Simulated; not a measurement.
# Ti3WC4: a trial structure relaxed, part 2 of 4

Aim: relax Ti3WC4 from this start, structure listed in a database for this formula (R-3m, No. 166), and see where it ends.

DFT PBEsol, scalar-relativistic, plane waves, PAW.

## Step 3: Coarse relaxation

input.yaml

```yaml
crystal:
  lattice:
    - [1.5346040886, 0.8860040836, 10.0578248456]
    - [-1.5346040886, 0.8860040836, 10.0578248456]
    - [0.0, -1.7720081673, 10.0578248456]
  atoms:
    - { symbol: Ti, position: [0.750592, 0.750592, 0.750592] }
    - { symbol: Ti, position: [0.5, 0.5, 0.5] }
    - { symbol: Ti, position: [0.249408, 0.249408, 0.249408] }
    - { symbol: W, position: [0.0, 0.0, 0.0] }
    - { symbol: C, position: [0.874872, 0.874872, 0.874872] }
    - { symbol: C, position: [0.624828, 0.624828, 0.624828] }
    - { symbol: C, position: [0.375172, 0.375172, 0.375172] }
    - { symbol: C, position: [0.125128, 0.125128, 0.125128] }
basis:
  ecutwfc: 420
kpoints:
  mp_grid: { grid: [6, 6, 6] }
hamiltonian:
  xc: pbesol
scf:
  occupations: { method: gaussian, width: 0.1 }
  lower_state_search: "off"
output:
  forces: true
  stress: true
  eigenvalues: true
relax:
  adjacent_minimum: "off"
  f_tol: 0.04
  max_steps: 70
  cell: { stress_tol: 0.4 }
```

Launch:

```sh
$ dft run input.yaml --threads 1 --pin off --max-ram 2560MiB --backend cpu --events-out ev --progress --plain --runs-dir out
```

The log of the run:

```text
Warning: RAYON_NUM_THREADS=1 ignored (pool sized by the plan → 1); use --threads N
basis.fft_grid_basis auto: the FFT boxes are laid along the combinations [[1, 0, -1], [0, 1, -1], [0, 0, 1]] of the cell's own vectors, 3.069, 3.069 and 10.213 Å long. The dense box has 24×24×72 points. Along the cell's own vectors, as sized, it would have 72×72×72, 9.00 times as many. Of the 12 symmetry operations that the crystal satisfies within crystal.symmetry.tolerance (time reversal apart; of a slab, those that keep its plane) the dense box along the cell's own vectors carries 12, and the one as laid loses 8 of those. basis.fft_grid_basis: typed keeps the cell's own vectors: state it where this run's energies or levels are differenced outside the engine with another run's, or held beside a run that keeps those vectors.
Engine: dft, aarch64-unknown-linux-gnu
Pseudopotentials: kind: paw
Pseudopotential: Ti, paw, valence charge 12, recommended cutoff 420 eV (normal), Ti.paw
Pseudopotential: W, paw, valence charge 14, recommended cutoff 420 eV (normal), W.paw
Pseudopotential: C, paw, valence charge 4, recommended cutoff 420 eV (normal), C.paw
Functional definition: PBEsol
  exchange = pbesol_x
  correlation = pbesol_c
Crystal: 8 atoms, lattice volume = 82.052 Å³
Basis set: ecut = 420 eV, 1593 PW (Γ), FFT grids on a1−a3, a2−a3, a3, exchange–correlation on 48×48×144 points (8 copies of the dense FFT grid, shifted against one another)
Bands: 41, of which v1, the nominal top of the filled ones, is band 33 counted from 1 (32 counted from 0)
Symmetry: 12 space group operations
Space group: R-3m (ITA 166), of the structure as read, at distance tolerance 4.3e-5 Å
k-points: 32 of 216
Non-local potential: Ti, projectors of the file, l = 0: 3, l = 1: 2, l = 2: 3, l = 3: 1
Non-local potential: W, projectors of the file, l = 0: 3, l = 1: 2, l = 2: 2, l = 3: 1
Non-local potential: C, projectors of the file, l = 0: 2, l = 1: 2, l = 2: 1
PAW form: soft (Blöchl's): semilocal exchange-correlation on the pseudo side does not see the compensation charge
PAW frozen core: Ti, regenerated for the run's functional, and the local potential with it (the file was generated under x = pbe(κ = 0.804, μ = 0.2195149727645171), c = pbe(β = 0.06672455060314922))
PAW frozen core: W, regenerated for the run's functional, and the local potential with it (the file was generated under x = pbe(κ = 0.804, μ = 0.2195149727645171), c = pbe(β = 0.06672455060314922))
PAW frozen core: C, regenerated for the run's functional, and the local potential with it (the file was generated under x = pbe(κ = 0.804, μ = 0.2195149727645171), c = pbe(β = 0.06672455060314922))
PAW one-centre angular grid: Ti, 590 points (default); XC on 64 Gauss nodes
PAW one-centre angular grid: W, 590 points (default); XC on 64 Gauss nodes
PAW one-centre angular grid: C, 110 points (default); XC on 64 Gauss nodes
Initial density: superposition of atomic densities (neutral atoms: chi_scale 0, normalization atom), corrected by the library's trained network
Initial wavefunctions: pseudopotential atomic-orbital guess
Functional: x = pbesol(κ = 0.804, μ = 0.12345679012345678), c = pbesol(β = 0.046)
SCF iter   1: F=—  HF=-18670.774282 eV  |F-HF|=—  |Δ(HF+E_count)|=         —  Δρ=1.03e-2  dr2=4.14e-1  ethr=1.77e-3  ⟨swp⟩=4.0  Hψ=4935  notcnv=0
preconditioner: auto → Kerker (q_TF=auto, 2.631 Å⁻¹)  [metal: Δε(μ)=0.069 eV  Ē_g=7.123 eV  σ=0.100 eV  W_gap=0.36  n_scr=32 (ndim 8)  ℏωp=23.9 eV  f_vac=0.000  D(μ)=2.45/eV (n_scr^D=6)]
SCF iter   2: F=—  HF=-18670.748305 eV  |F-HF|=—  |Δ(HF+E_count)|=   2.60e-2  Δρ=5.10e-3  dr2=1.77e-1  ethr=6.27e-4  ⟨swp⟩=1.6  Hψ=1602  notcnv=0  defer=13
SCF iter   3: F=—  HF=-18670.734614 eV  |F-HF|=—  |Δ(HF+E_count)|=   1.37e-2  Δρ=1.13e-3  dr2=1.55e-2  ethr=2.68e-4  ⟨swp⟩=2.0  Hψ=1413  notcnv=0  defer=13
SCF iter   4: F=—  HF=-18670.733448 eV  |F-HF|=—  |Δ(HF+E_count)|=   1.17e-3  Δρ=4.96e-4  dr2=4.98e-4  ethr=2.34e-5  ⟨swp⟩=1.8  Hψ=1301  notcnv=0  defer=13
SCF iter   5: F=—  HF=-18670.733369 eV  |F-HF|=—  |Δ(HF+E_count)|=   7.88e-5  Δρ=1.73e-4  dr2=3.40e-5  ethr=7.55e-7  ⟨swp⟩=2.1  Hψ=1647  notcnv=0  defer=13
SCF iter   6: F=—  HF=-18670.733310 eV  |F-HF|=—  |Δ(HF+E_count)|=   5.91e-5  Δρ=4.27e-5  dr2=2.34e-6  ethr=5.15e-8  ⟨swp⟩=2.0  Hψ=1792  notcnv=0  defer=62
SCF iter   7: F=-18670.733310 eV  HF=-18670.733310 eV  |F-HF|=4.59e-8  |Δ(HF+E_count)|=   3.17e-7  Δρ=8.70e-6  dr2=8.56e-8  ethr=1.52e-10  ⟨swp⟩=8.4  Hψ=5753  notcnv=0
SCF 1 converged in 7 iterations: F = -18670.733310 eV  dr2 = 8.56e-8
relax step   1: F+E_penalty+E_count = -18670.73330977 eV  Δ(F+E_penalty+E_count) = +0.000e0 eV  max|allowed force component| = 2.168e-1 eV/Å  Δτ_max = 0.0000 Å  P = -8.319 GPa  Ω = 82.052 Å³  (7 SCF iters, dr2 threshold 1.00e-7 eV, accepted)
Crystal: 8 atoms, lattice volume = 79.542 Å³
Basis set: ecut = 420 eV, 1539 PW (Γ), FFT grids on a1−a3, a2−a3, a3, exchange–correlation on 48×48×144 points (8 copies of the dense FFT grid, shifted against one another)
Initial density: handed on by an earlier stage of this run
Initial wavefunctions: those handed on with the density
iter 1 solved again at ethr=8.38e-4 eV; its pass at ethr=3.10e-3 eV (dr2=5.53e-1 eV) is discarded
SCF iter   1: F=—  HF=-18670.843235 eV  |F-HF|=—  |Δ(HF+E_count)|=         —  Δρ=9.94e-3  dr2=5.57e-1  ethr=8.38e-4  ⟨swp⟩=1.1  Hψ=6716  notcnv=0
preconditioner: auto → Kerker (q_TF=auto, 2.645 Å⁻¹)  [metal: Δε(μ)=0.054 eV  Ē_g=7.350 eV  σ=0.100 eV  W_gap=0.28  n_scr=32 (ndim 8)  ℏωp=24.3 eV  f_vac=0.000  D(μ)=2.31/eV (n_scr^D=6)]
SCF iter   2: F=—  HF=-18670.816766 eV  |F-HF|=—  |Δ(HF+E_count)|=   2.65e-2  Δρ=4.73e-3  dr2=2.30e-1  ethr=8.38e-4  ⟨swp⟩=1.0  Hψ=1312  notcnv=0
SCF iter   3: F=—  HF=-18670.802444 eV  |F-HF|=—  |Δ(HF+E_count)|=   1.43e-2  Δρ=1.52e-3  dr2=2.16e-2  ethr=3.49e-4  ⟨swp⟩=1.9  Hψ=1668  notcnv=0  defer=7
SCF iter   4: F=—  HF=-18670.800719 eV  |F-HF|=—  |Δ(HF+E_count)|=   1.72e-3  Δρ=6.44e-4  dr2=1.11e-3  ethr=3.27e-5  ⟨swp⟩=1.5  Hψ=1345  notcnv=0  defer=7
SCF iter   5: F=—  HF=-18670.800526 eV  |F-HF|=—  |Δ(HF+E_count)|=   1.93e-4  Δρ=1.99e-4  dr2=4.00e-5  ethr=1.69e-6  ⟨swp⟩=2.0  Hψ=1706  notcnv=0  defer=7
SCF iter   6: F=—  HF=-18670.800466 eV  |F-HF|=—  |Δ(HF+E_count)|=   5.95e-5  Δρ=3.84e-5  dr2=2.04e-6  ethr=6.07e-8  ⟨swp⟩=2.0  Hψ=1833  notcnv=0  defer=7
SCF iter   7: F=-18670.800466 eV  HF=-18670.800466 eV  |F-HF|=1.12e-7  |Δ(HF+E_count)|=   2.39e-7  Δρ=1.33e-5  dr2=1.44e-7  ethr=1.21e-9  ⟨swp⟩=8.3  Hψ=5580  notcnv=0
SCF 2 converged in 7 iterations: F = -18670.800466 eV  dr2 = 1.44e-7
relax step   2: F+E_penalty+E_count = -18670.80046611 eV  Δ(F+E_penalty+E_count) = -6.716e-2 eV  max|allowed force component| = 1.519e-1 eV/Å  Δτ_max = 0.0082 Å  P = +0.829 GPa  Ω = 79.542 Å³  energy of the carried Pulay correction = +4.488e-3 eV  (7 SCF iters, dr2 threshold 8.00e-7 eV, accepted)
Crystal: 8 atoms, lattice volume = 79.677 Å³
iter 1 solved again at ethr=3.90e-5 eV; its pass at ethr=3.10e-3 eV (dr2=2.57e-2 eV) is discarded
SCF iter   1: F=—  HF=-18670.803979 eV  |F-HF|=—  |Δ(HF+E_count)|=         —  Δρ=2.05e-3  dr2=2.43e-2  ethr=3.90e-5  ⟨swp⟩=1.1  Hψ=5238  notcnv=0
preconditioner: auto → Kerker (q_TF=auto, 2.644 Å⁻¹)  [metal: Δε(μ)=0.085 eV  Ē_g=7.299 eV  σ=0.100 eV  W_gap=0.42  n_scr=32 (ndim 8)  ℏωp=24.3 eV  f_vac=0.000  D(μ)=2.22/eV (n_scr^D=6)]
SCF iter   2: F=—  HF=-18670.803025 eV  |F-HF|=—  |Δ(HF+E_count)|=   9.54e-4  Δρ=1.12e-3  dr2=1.06e-2  ethr=3.69e-5  ⟨swp⟩=1.0  Hψ=1312  notcnv=0
SCF iter   3: F=—  HF=-18670.802355 eV  |F-HF|=—  |Δ(HF+E_count)|=   6.70e-4  Δρ=2.55e-4  dr2=3.56e-4  ethr=1.61e-5  ⟨swp⟩=1.3  Hψ=1334  notcnv=0
SCF iter   4: F=—  HF=-18670.802285 eV  |F-HF|=—  |Δ(HF+E_count)|=   7.04e-5  Δρ=1.23e-4  dr2=2.68e-5  ethr=5.40e-7  ⟨swp⟩=2.2  Hψ=1597  notcnv=0
SCF iter   5: F=—  HF=-18670.802281 eV  |F-HF|=—  |Δ(HF+E_count)|=   4.26e-6  Δρ=3.67e-5  dr2=2.36e-6  ethr=4.06e-8  ⟨swp⟩=2.0  Hψ=1731  notcnv=0
SCF iter   6: F=-18670.802280 eV  HF=-18670.802280 eV  |F-HF|=4.28e-8  |Δ(HF+E_count)|=   4.17e-7  Δρ=9.34e-6  dr2=6.88e-8  ethr=1.21e-9  ⟨swp⟩=7.1  Hψ=5311  notcnv=0
SCF 3 converged in 6 iterations: F = -18670.802280 eV  dr2 = 6.88e-8
relax step   3: F+E_penalty+E_count = -18670.80228032 eV  Δ(F+E_penalty+E_count) = -1.814e-3 eV  max|allowed force component| = 3.620e-2 eV/Å  Δτ_max = 0.0103 Å  P = +0.118 GPa  Ω = 79.677 Å³  energy of the carried Pulay correction = +4.244e-3 eV  (6 SCF iters, dr2 threshold 8.00e-7 eV, accepted)
Crystal: 8 atoms, lattice volume = 79.725 Å³
iter 1 solved again at ethr=3.74e-6 eV; its pass at ethr=3.10e-3 eV (dr2=2.47e-3 eV) is discarded
SCF iter   1: F=—  HF=-18670.803143 eV  |F-HF|=—  |Δ(HF+E_count)|=         —  Δρ=5.94e-4  dr2=2.40e-3  ethr=3.74e-6  ⟨swp⟩=2.0  Hψ=6221  notcnv=0
preconditioner: auto → Kerker (q_TF=auto, 2.644 Å⁻¹)  [metal: Δε(μ)=0.080 eV  Ē_g=7.300 eV  σ=0.100 eV  W_gap=0.38  n_scr=32 (ndim 8)  ℏωp=24.2 eV  f_vac=0.000  D(μ)=2.14/eV (n_scr^D=6)]
SCF iter   2: F=—  HF=-18670.803057 eV  |F-HF|=—  |Δ(HF+E_count)|=   8.56e-5  Δρ=3.33e-4  dr2=1.01e-3  ethr=3.64e-6  ⟨swp⟩=1.0  Hψ=1312  notcnv=0
SCF iter   3: F=—  HF=-18670.802996 eV  |F-HF|=—  |Δ(HF+E_count)|=   6.19e-5  Δρ=7.49e-5  dr2=3.93e-5  ethr=1.53e-6  ⟨swp⟩=1.2  Hψ=1326  notcnv=0
SCF iter   4: F=—  HF=-18670.802954 eV  |F-HF|=—  |Δ(HF+E_count)|=   4.17e-5  Δρ=3.71e-5  dr2=4.27e-6  ethr=5.95e-8  ⟨swp⟩=1.4  Hψ=1340  notcnv=0
iter 5 did not close the SCF: its close was put off for the readings that it lacked (scf_convergence_deferred on its scf_iter line)
SCF iter   5: F=-18670.802953 eV  HF=-18670.802953 eV  |F-HF|=1.58e-7  |Δ(HF+E_count)|=   6.18e-7  Δρ=1.54e-5  dr2=2.20e-7  ethr=6.47e-9  ⟨swp⟩=2.0  Hψ=1704  notcnv=0
SCF iter   6: F=-18670.802953 eV  HF=-18670.802953 eV  |F-HF|=7.73e-9  |Δ(HF+E_count)|=   5.65e-8  Δρ=3.78e-6  dr2=1.28e-8  ethr=3.33e-10  ⟨swp⟩=2.7  Hψ=4650  notcnv=0
SCF 4 converged in 6 iterations: F = -18670.802953 eV  dr2 = 1.28e-8
relax step   4: F+E_penalty+E_count = -18670.80295322 eV  Δ(F+E_penalty+E_count) = -6.729e-4 eV  max|allowed force component| = 2.348e-2 eV/Å  Δτ_max = 0.0012 Å  P = -0.040 GPa  Ω = 79.725 Å³  energy of the carried Pulay correction = +4.157e-3 eV  (6 SCF iters, dr2 threshold 8.00e-7 eV, accepted)
Initial wavefunctions: pseudopotential atomic-orbital guess (no wavefunctions were taken with the density)
iter 1 solved again at ethr=2.74e-8 eV; its pass at ethr=3.10e-3 eV (dr2=1.81e-5 eV) is discarded
SCF iter   1: F=—  HF=-18670.799310 eV  |F-HF|=—  |Δ(HF+E_count)|=         —  Δρ=1.15e-4  dr2=2.01e-6  ethr=2.74e-8  ⟨swp⟩=3.5  Hψ=8639  notcnv=0
preconditioner: auto → Kerker (q_TF=auto, 2.644 Å⁻¹)  [metal: Δε(μ)=0.080 eV  Ē_g=7.301 eV  σ=0.100 eV  W_gap=0.39  n_scr=32 (ndim 8)  ℏωp=24.2 eV  f_vac=0.000  D(μ)=2.16/eV (n_scr^D=6)]
SCF iter   2: F=—  HF=-18670.799275 eV  |F-HF|=—  |Δ(HF+E_count)|=   3.51e-5  Δρ=6.06e-5  dr2=4.22e-7  ethr=3.04e-9  ⟨swp⟩=2.3  Hψ=1735  notcnv=0
SCF iter   3: F=—  HF=-18670.799276 eV  |F-HF|=—  |Δ(HF+E_count)|=   3.95e-7  Δρ=8.06e-6  dr2=9.28e-9  ethr=6.40e-10  ⟨swp⟩=2.0  Hψ=1795  notcnv=0
iter 4 did not close the SCF: its close was put off for the readings that it lacked (scf_convergence_deferred on its scf_iter line)
SCF iter   4: F=-18670.799276 eV  HF=-18670.799276 eV  |F-HF|=9.17e-10  |Δ(HF+E_count)|=   6.46e-9  Δρ=7.49e-7  dr2=1.09e-9  ethr=1.41e-11  ⟨swp⟩=2.8  Hψ=2301  notcnv=0
iter 5 did not close the SCF: its close was put off for the readings that it lacked (scf_convergence_deferred on its scf_iter line)
SCF iter   5: F=-18670.799276 eV  HF=-18670.799276 eV  |F-HF|=2.00e-10  |Δ(HF+E_count)|=  4.00e-11  Δρ=1.81e-7  dr2=2.15e-10  ethr=1.65e-12  ⟨swp⟩=1.3  Hψ=1331  notcnv=0
SCF iter   6: F=-18670.799276 eV  HF=-18670.799276 eV  |F-HF|=2.18e-11  |Δ(HF+E_count)|=  1.82e-11  Δρ=8.31e-8  dr2=1.70e-11  ethr=1.00e-12  ⟨swp⟩=2.0  Hψ=3147  notcnv=0
SCF 5 converged in 6 iterations: F = -18670.799276 eV  dr2 = 1.70e-11
relax step   5: F+E_penalty+E_count = -18670.79927564 eV  Δ(F+E_penalty+E_count) = +3.678e-3 eV  max|allowed force component| = 2.347e-2 eV/Å  Δτ_max = 0.0000 Å  P = -0.102 GPa  Ω = 79.725 Å³  stress off target by 1.93e-1 GPa  SCF on the basis re-selected at this cell (its energy is not comparable with the rows above)  (6 SCF iters)
basis re-selected at this cell: Δ(F+E_penalty+E_count) = +3.678e-3 eV, ΔP = -0.062 GPa vs the last step (what re-selecting the basis moved, of the pressure what is left beyond the Pulay correction that the steps carried, after the strain that the cell walked since its last selection, with what the two solves' SCF thresholds leave and, on support functions, any second-order correction that the steps lacked; it is no measure of the basis error at this ecutwfc). This SCF's stress stands 1.93e-1 GPa from its target on what of the cell is left free (relax.cell.stress_tol is 4.00e-1 GPa) and its largest allowed force component is 2.35e-2 eV/Å (relax.f_tol is 4.00e-2 eV/Å): within both
SCF converged after 6 iterations
Free energy (F): -18670.799276 eV
Harris-Foulkes:  -18670.799276 eV  (|F-HF|=2.18e-11)
Internal energy: -18670.788480 eV  (E = F + TS)
E sigma→0 (E₀):  -18670.793878 eV
Entropy (-TS):   -0.010795 eV (-1.349 meV/atom)
Fermi energy:    17.179165 eV
--- Per-component energies (eV) ---
  E_band       = -371.136105
  E_kinetic    = 1632.782397
  E_local      = -2944.085799  (includes V_loc(G=0)·N_el)
  E_nonlocal   = 128.628322
  E_hartree    = 1161.410490
  E_xc         = -754.997513
  E_vxc        = -852.286534  (∫ρ·V_xc dr)
  E_paw        = -11880.133098  (= ΣΔE_a)
  E_vpaw       = -658.995905  (= ΣTr[D̂ρ^β])
  E_aug_tail   = 0.000358  (compensation charges beyond the density's cutoff)
  E_ewald      = -6015.117984
  E_core_change = 0.724347  (= ΣΔE_core)
  E_smearing   = -0.010795  (= −TS)
  E_closure    = -0.000000  (closes the sum)
  Σ components = -18670.799276   (vs F -18670.799276, Δ=0.00e0)
--- Forces (eV/Å), atoms counted from 1 ---
  atom   1  Ti    -0.00000000    -0.00000000     0.01017841
  atom   2  Ti     0.00000000     0.00000000     0.00000000
  atom   3  Ti     0.00000000     0.00000000    -0.01017841
  atom   4  W     -0.00000000     0.00000000     0.00000000
  atom   5  C      0.00000000    -0.00000000     0.02347103
  atom   6  C      0.00000000    -0.00000000     0.02079998
  atom   7  C     -0.00000000     0.00000000    -0.02079998
  atom   8  C     -0.00000000     0.00000000    -0.02347103
  max |Σ_I F_I| component: 1.39e-17 eV/Å
--- Stress (GPa, compression-positive) ---
       -0.056393       0.000000      -0.000000
        0.000000      -0.056393       0.000000
       -0.000000       0.000000      -0.192837
  P = ⅓ Tr σ = -0.1019 GPa (-1.019 kbar)
--- Band table (eV; the first three rows and the last of 32) ---
  k-point 0: bands = ["-57.7604", "-39.5946", "-39.5916", "-39.2999", "-22.0480", "-21.8487", "-21.8487", "-16.1558", "-16.0717", "-15.7777", "-15.7777", "-15.7766", "-15.7766", "-15.6511", "-15.4918", "-15.4918", "2.8567", "5.1766", "5.2277", "7.5646", "9.6587", "12.1113", "12.1113", "12.9767", "13.5126", "14.4808", "14.4808", "14.6925", "14.6925", "16.2545", "16.2545", "16.8381", "17.7168", "17.9228", "17.9228", "17.9432", "17.9432", "18.2923", "18.2923", "18.3816", "18.3816"]
  k-point 1: bands = ["-57.7521", "-39.5800", "-39.5776", "-39.2867", "-22.0232", "-21.9918", "-21.8814", "-16.1218", "-16.0562", "-15.8934", "-15.8848", "-15.8034", "-15.8001", "-15.6385", "-15.5907", "-15.5136", "3.5004", "5.3632", "5.7180", "7.2634", "10.3007", "11.5900", "12.4531", "12.8147", "13.2120", "13.7707", "14.1247", "14.5293", "14.9855", "15.0064", "15.4683", "15.7263", "16.7235", "17.2951", "17.3755", "18.1961", "18.6434", "18.8349", "18.9129", "19.4304", "19.6493"]
  k-point 2: bands = ["-57.7353", "-39.5505", "-39.5495", "-39.2602", "-22.2692", "-21.9728", "-21.9464", "-16.1240", "-16.0938", "-16.0558", "-16.0174", "-15.8542", "-15.8471", "-15.7683", "-15.6321", "-15.5570", "4.8128", "5.6971", "6.6767", "7.1939", "10.4583", "11.5202", "11.9002", "12.5146", "12.5808", "13.1774", "13.4672", "14.0113", "14.2393", "14.6048", "14.7704", "15.8555", "16.0087", "17.5856", "18.1010", "18.3632", "19.0196", "19.2409", "19.4389", "19.7310", "19.8299"]
  k-point 31: bands = ["-57.7604", "-39.5947", "-39.5914", "-39.2999", "-22.0480", "-21.8487", "-21.8487", "-16.1659", "-16.0591", "-15.7779", "-15.7779", "-15.7764", "-15.7764", "-15.6536", "-15.4918", "-15.4918", "2.8958", "4.5874", "6.3998", "6.6758", "10.4050", "11.6751", "12.1264", "12.1264", "14.0410", "14.0410", "15.0908", "15.7124", "15.7226", "15.7226", "16.1075", "16.1075", "16.5280", "16.5280", "17.7574", "17.7574", "18.2579", "18.7306", "18.8824", "18.8824", "19.3700"]
--- Relaxed structure (4 steps of the walk, 4 accepted, 1 SCFs on fresh bases) ---
  F+E_penalty+E_count = -18670.79927564 eV   max|allowed force component| = 2.347e-2 eV/Å   (the final SCF, on the basis selected at the relaxed cell)
  cell:  # Å, volume = 79.7248 Å³
    - [1.5190015090690177, 0.8769959301439159, 9.974396165112694]
    - [-1.5190015090690177, 0.8769959301439159, 9.974396165112694]
    - [-3.502870593702007e-33, -1.7539918603374176, 9.974396165108335]
  atoms:
    - { symbol: Ti, position: [0.750936658343488, 0.750936658343488, 0.7509366583434881] }
    - { symbol: Ti, position: [0.49999999999999994, 0.49999999999999994, 0.5000000000000001] }
    - { symbol: Ti, position: [0.2490633416565121, 0.2490633416565121, 0.24906334165651212] }
    - { symbol: W, position: [8.983073619160658e-22, 8.98307361916045e-22, 8.983073620297542e-22] }
    - { symbol: C, position: [0.8749824600616499, 0.8749824600616499, 0.87498246006165] }
    - { symbol: C, position: [0.6248617108059014, 0.6248617108059014, 0.6248617108059014] }
    - { symbol: C, position: [0.375138289194099, 0.375138289194099, 0.375138289194099] }
    - { symbol: C, position: [0.12501753993835008, 0.12501753993835008, 0.12501753993835008] }
```

It took 29 s on 1 thread of Arm Neoverse V2, shared host; peak memory 0.42 GiB.

The steps of the relaxation:

| step | energy from step 1 (eV/cell) | largest force component (eV/Å) | pressure (GPa) | volume (Å³) |
| --- | --- | --- | --- | --- |
| 1 | 0.0000 | 0.2168 | -8.32 | 82.05 |
| 2 | -0.0672 | 0.1519 | 0.83 | 79.54 |
| 3 | -0.0690 | 0.0362 | 0.12 | 79.68 |
| 4 | -0.0696 | 0.0235 | -0.04 | 79.72 |
| 5 | -0.0660 | 0.0235 | -0.10 | 79.72 |

Step 1 is the start. Step 5 repeats the geometry before it on a plane-wave basis chosen anew for that cell, so its energy need not be comparable with the rows above.

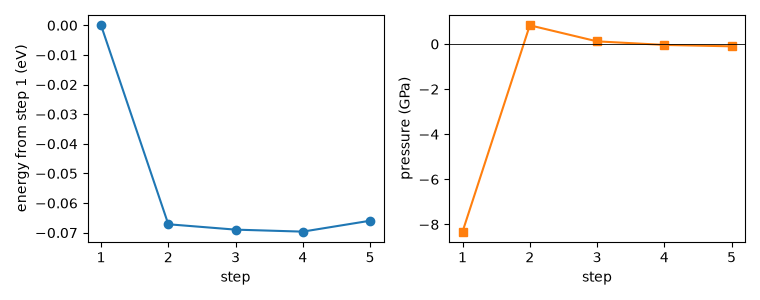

Energy and pressure along the relaxation.

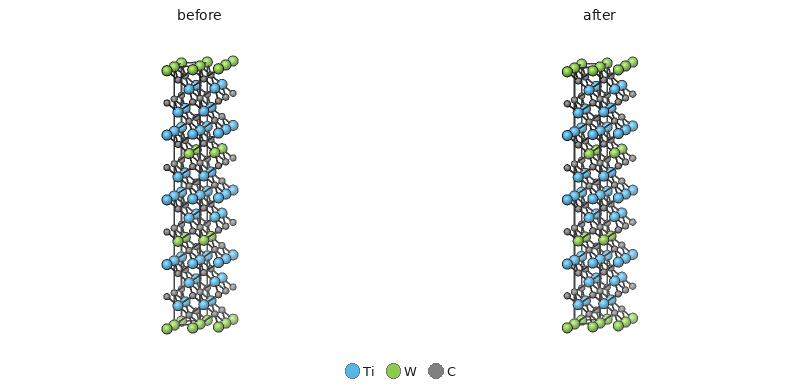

The structure before (left) and after (right) the relaxation, drawn at the same scale.

Lengths and angles in the start's conventional setting:

|  | before | after | change |
| --- | --- | --- | --- |
| a (Å) | 3.069 | 3.038 | -1.0 % |
| b (Å) | 3.069 | 3.038 | -1.0 % |
| c (Å) | 30.173 | 29.923 | -0.8 % |
| volume (Å³/atom) | 10.26 | 9.97 | -2.8 % |
| shortest distance (Å) | 2.165 | 2.136 | -1.3 % |
| space group (0.01 Å) | R-3m | R-3m | same |

The run keeps the 12 symmetry operations of the start, so it could not have lowered the symmetry.

(Part 2 of 4 ends here.)
